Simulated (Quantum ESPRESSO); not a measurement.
# Energy-loss spectra of ZnS at finite momentum, part 2 of 2

What would EELS show for ZnS at finite q? The cell comes from an older database entry, whose edges can differ from later determinations, mostly by under a per cent.

Quantum ESPRESSO 7.5; DFT, PBE, plane waves with norm-conserving potentials (PseudoDojo), scalar-relativistic, Liouville-Lanczos linear response at finite momentum transfer.

So far. Step 2 (Ground state): There is a gap, 2.11 eV on this mesh (points off the mesh can give less).

The database entry behind the starting cell differs from later determinations by our own check (about 0.1 % short), so it need not match the best structure at ambient conditions.

### 4. Loss function, TDDFT (continued)

|q| = 0.30 Å⁻¹. The momentum lies along (1.00, 0.00, 0.00); sum at mesh points, not converged in k. Table of loss function −Im 1/ε(q,E), q = 0.30 Å⁻¹ by energy loss; read off at these points:

```
energy loss (eV)  loss function −Im 1/ε(q,E), q = 0.30 Å⁻¹
            0.00                                         0
            2.50                                   0.00464
            5.00                                    0.0125
            7.50                                    0.0971
           10.00                                     0.316
           12.50                                     0.568
           15.00                                      1.07
           17.50                                      1.76
           18.24                                      1.82
           20.00                                      1.55
           22.50                                     0.946
           25.00                                     0.603
           27.50                                     0.408
           30.00                                     0.283
           32.50                                     0.209
           35.00                                     0.172
           37.50                                     0.156
           40.00                                     0.149
```

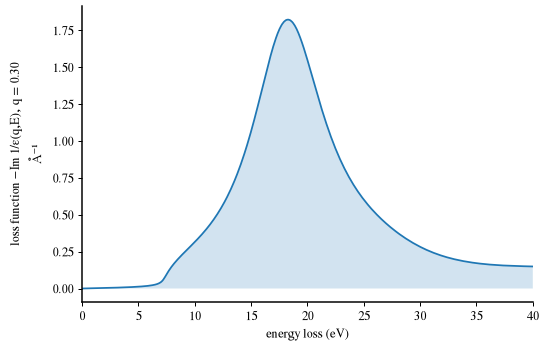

Loss function −Im 1/ε(q,E), q = 0.30 Å⁻¹, plotted against energy loss.

The loss function −Im 1/ε(q,E), q = 0.30 Å⁻¹ has its highest peak at 18.2 eV.

### 5. Loss function, RPA

Contents of eels.in:

```
&lr_input
  prefix = 'x'
  outdir = './tmp'
  restart = .false.
/
&lr_control
  calculator = 'lanczos'
  itermax = 300
  q1 = 0.18245
  q2 = 0.0
  q3 = 0.0
  approximation = 'RPA_with_CLFE'
  pseudo_hermitian = .true.
/
```

Contents of spectrum.in:

```
&lr_input
  prefix = 'x'
  outdir = './tmp'
  eels = .true.
  itermax0 = 300
  itermax = 20000
  extrapolation = 'osc'
  epsil = 0.02205
  units = 1
  start = 0.0
  end = 40
  increment = 0.08
/
```

The run is started by

```console
$ mpirun -n 4 turbo_eels.x -nk 4 -in eels.in
$ turbo_spectrum.x -in spectrum.in
```

Log:

```text
[banner, memory and clock lines left out]

     IMPORTANT: XC functional enforced from input :
     Exchange-correlation= PBE
                           (   1   4   3   4   0   0   0)
     Any further DFT definition will be discarded

     G-vector sticks info

     I. Timrov, N. Vast, R. Gebauer, and S. Baroni,
     Electron energy loss and inelastic x-ray scattering cross sections
     from time-dependent density-functional perturbation theory
     Phys. Rev. B 88, 064301 (2013); ibid. 91, 139901 (2015).

     I. Timrov, N. Vast, R. Gebauer, and S. Baroni,
[...]
Lanczos iteration:    299
     alpha(00000299)=  0.000000
     beta (00000299)= 49.077911
     gamma(00000299)= 49.077911
     z1=       1  0.000000000000000E+00  0.000000000000000E+00

     Lanczos iteration:    300
     alpha(00000300)=  0.000000
     beta (00000300)= 49.551156
     gamma(00000300)= 49.551156
     z1=       1 -0.523094462084471E-02 -0.471059737860122E-13
     End of Lanczos iterations

     Finished linear response calculation...

                                        0.00s GPU  (     150 calls)
                                        0.00s GPU  (    4200 calls)

     US routines

     EELS routines
                                        0.00s GPU  (     150 calls)
```

The job ended after 7.3 min (4 MPI ranks of Arm Neoverse V1, shared host; peak memory 0.29 GiB).

This step gave:

| Item | Value |
| --- | --- |
| f-sum rule violated by | 71.03 % |
| centre of weight of the strongest loss peak in the window | 18.35 eV |

|q| = 0.30 Å⁻¹. The momentum lies along (1.00, 0.00, 0.00); sum at mesh points, not converged in k. The loss function −Im 1/ε(q,E), q = 0.30 Å⁻¹ by energy loss; read off at these points:

| energy loss (eV) | loss function −Im 1/ε(q,E), q = 0.30 Å⁻¹ |
| --- | --- |
| 0.00 | 0 |
| 2.50 | 0.00457 |
| 5.00 | 0.0124 |
| 7.50 | 0.0947 |
| 10.00 | 0.321 |
| 12.50 | 0.564 |
| 15.00 | 1.04 |
| 17.50 | 1.68 |
| 18.24 | 1.74 |
| 20.00 | 1.47 |
| 22.50 | 0.904 |
| 25.00 | 0.599 |
| 27.50 | 0.433 |
| 30.00 | 0.315 |
| 32.50 | 0.233 |
| 35.00 | 0.186 |
| 37.50 | 0.162 |
| 40.00 | 0.149 |

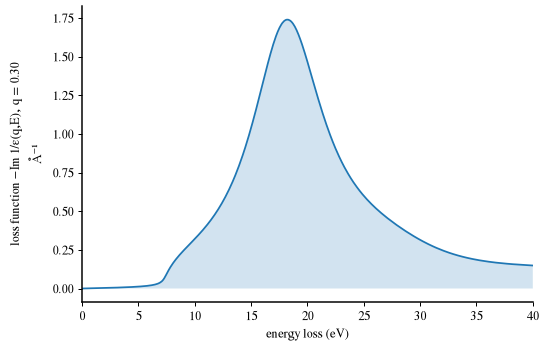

Loss function −Im 1/ε(q,E), q = 0.30 Å⁻¹ against energy loss.

The centre of weight of the strongest loss peak goes from 18.4 to 18.3 eV, at about the same cost.

### 6. Summary of results

| Property | Result |
| --- | --- |
| centre of weight of the strongest loss peak in the window (loss function, TDDFT, q = 0.30 per Å) | 18.4 eV |
| centre of weight of the strongest loss peak in the window (loss function, RPA, q = 0.30 per Å) | 18.3 eV |

**Reading.** The centre of weight of the loss peak changes by under 1 % in “loss function, RPA”. At q = 0.30 Å⁻¹ the loss function has distinct maxima near 18.3 eV. Heights and fine structure depend on the k-mesh and the broadening typed, and on the length of the Lanczos chain. The window ends at 40 eV, and stronger loss can lie above it. Excitons are missing, and the PBE gap shifts the onset of loss.

[Machine, clock, banner and «Message from routine» lines are left out of the logs.]

[Logs are printed without paths, hosts, clocks, repeated set-up lines and the standing remarks that a program may print on its own settings, such as how far it seeks lower states.]

[Hosts, paths, dates, database ids (printed as entryN), source tags and the programs' standing remarks are cut or masked in the printed files.]
